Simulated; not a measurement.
# Magnetic order in a calculation of LiMnPO₄

Lithiophilite (LiMnPO₄) (space group Pnma, No. 62). Collinear spins, PBEsol+U. Red arrows stand for moments up, blue ones for moments down; the arrows' direction in space is only a way to draw them. Other atoms are drawn small. Thin lines mark a cell that repeats in the calculation.

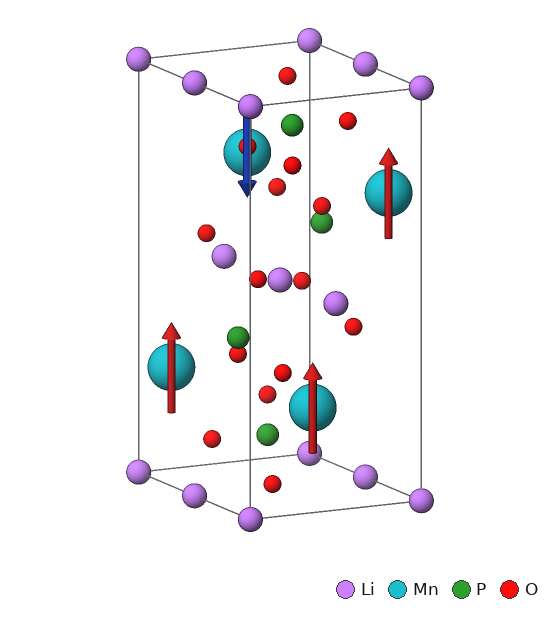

The Mn atoms carry 4.21 μB each, as the program attributes them to the atoms. The moments don't cancel: 10.00 μB remain in this cell. One run doesn't tell whether another order has a lower energy.

Measured cost: 5.5 s on 1 × NVIDIA GB200 (shared by up to 2 runs) with 32 threads of Arm Neoverse V2, shared host (SCF, PBEsol+U, spin-polarised, LiMnPO4, 28 atoms, k-mesh 4×4×6, cutoff 420 eV).
